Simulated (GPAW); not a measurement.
Consider CdCl2 (R-3m).

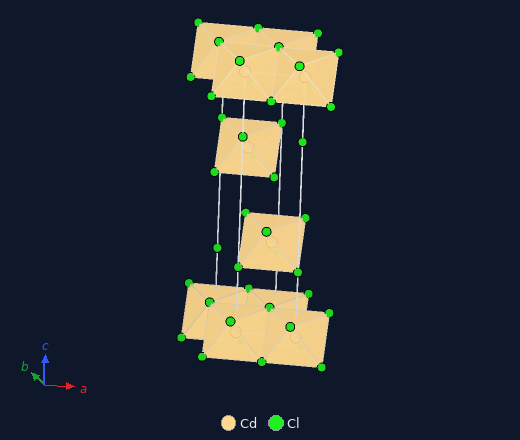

The structure (cadmium orange, chlorine green). Bonds to atoms that aren't drawn are left out. Some periodic images of atoms are drawn too.

```xyz
3
Lattice="1.9250 1.1114 5.8200 -1.9250 1.1114 5.8200 0.0000 -2.2228 5.8200" Properties=species:S:1:pos:R:3 pbc="T T T"
Cd    0.0000    0.0000    0.0000
Cl    0.0000    0.0000   13.0950
Cl    0.0000    0.0000    4.3650
```

Absorber: atom 2, with 3 Cd at 2.66 Å (pyramidal, site symmetry 3m). Method: GPAW, LDA, full core hole (charged cell), 12-atom cell with 7.3 Å between holes, 4×4×4 k points, dipole transitions, Gaussian full width 0.9 eV up to 4 eV, rising linearly to 3.5 eV at 25 eV.

The database entry behind the starting cell has ideal inner coordinates that were not refined, so it need not match the best structure at ambient conditions.

What does the Cl K edge look like?

Main maxima up to 24 eV above the zero (height): 1.5 eV (2.40), 6.9 eV (1.92) and 17.1 eV (1.48). A K edge sees empty p states on the absorber. The total-energy difference plus the lowest empty eigenvalue puts the zero at 2825.42 eV. One term is added: -17.80 eV, since the hole is spin-paired here and a spin-polarised one costs that much less in the free atom (computed apart). The photon energy is then 2807.62 eV. The functional and the charged cell's background leave an error in such absolute values: in the free atom LDA prices this hole 9.7 eV below PBE (computed apart), and PBE is itself good to a few eV.

The Cl K spectrum (energy from the lowest empty level; intensity scaled to a mean of 1 over the first 20 eV; polarised curves are means over the symmetry-equivalent atoms):

| E (eV) | isotropic | ε ⊥ c | ε ∥ c |
| --- | --- | --- | --- |
| -2.0 | 0.00 | 0.00 | 0.00 |
| -0.5 | 0.00 | 0.00 | 0.01 |
| 1.0 | 1.49 | 1.49 | 1.48 |
| 2.5 | 0.16 | 0.21 | 0.06 |
| 4.0 | 0.71 | 0.58 | 0.97 |
| 5.5 | 1.62 | 2.03 | 0.81 |
| 7.0 | 1.91 | 1.62 | 2.48 |
| 8.5 | 0.58 | 0.45 | 0.83 |
| 10.0 | 0.43 | 0.38 | 0.53 |
| 11.5 | 0.55 | 0.51 | 0.62 |
| 13.0 | 0.72 | 0.76 | 0.63 |
| 14.5 | 0.92 | 0.99 | 0.78 |
| 16.0 | 1.31 | 1.38 | 1.18 |
| 17.5 | 1.45 | 1.45 | 1.46 |
| 19.0 | 1.16 | 1.11 | 1.25 |
| 20.5 | 1.01 | 1.00 | 1.03 |
| 22.0 | 1.03 | 1.00 | 1.10 |
| 23.5 | 1.02 | 0.99 | 1.06 |
| 25.0 | 1.10 | 1.14 | 1.00 |
| 26.5 | 1.25 | 1.35 | 1.04 |
| 28.0 | 1.32 | 1.40 | 1.17 |
| 29.5 | 1.29 | 1.27 | 1.31 |
| 31.0 | 1.20 | 1.12 | 1.36 |

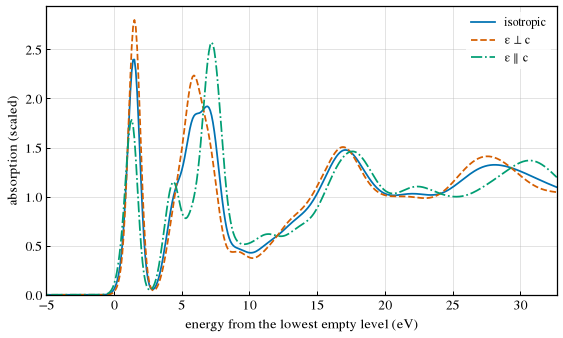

The Cl K edge.

The mesh is coarse (0.25 Å⁻¹ between points), so small maxima may be mesh ripples. Lifetime broadening is put in by hand, and intensities beyond about 20 eV depend on it and on the partial waves. The structure is a published determination, not relaxed.

Measured cost of the runs behind these results (GPAW, LDA, CdCl2, cutoff 430 eV), all on 4 MPI ranks of Arm Neoverse V2, shared host:

| run | atoms | k-mesh | spectrum's k-mesh | empty bands | core hole | wall time |
| --- | --- | --- | --- | --- | --- | --- |
| SCF | 3 | 8×8×8 | – | – | – | 30 s |
| core-level spectrum | 12 | 3×3×3 | 4×4×4 | 180 | FCH | 5.1 min |

[Banner, clock and machine lines of the logs are left out without a mark of their own.]

[Logs are printed without paths, hosts, clocks, repeated set-up lines and the standing remarks that a program may print on its own settings, such as how far it seeks lower states.]

[Hosts, paths, dates, database ids (printed as entryN), source tags and the programs' standing remarks are cut or masked in the printed files.]

[Lists of maxima count a maximum above −3 eV only where it reaches 4 % of the highest in the window and stands out from its surroundings by 2 % of it (1.5 % where it reaches 55 %); shoulders and weaker maxima are passed over, and of the rest the first, up to two pre-edge ones and the few strongest are named.]
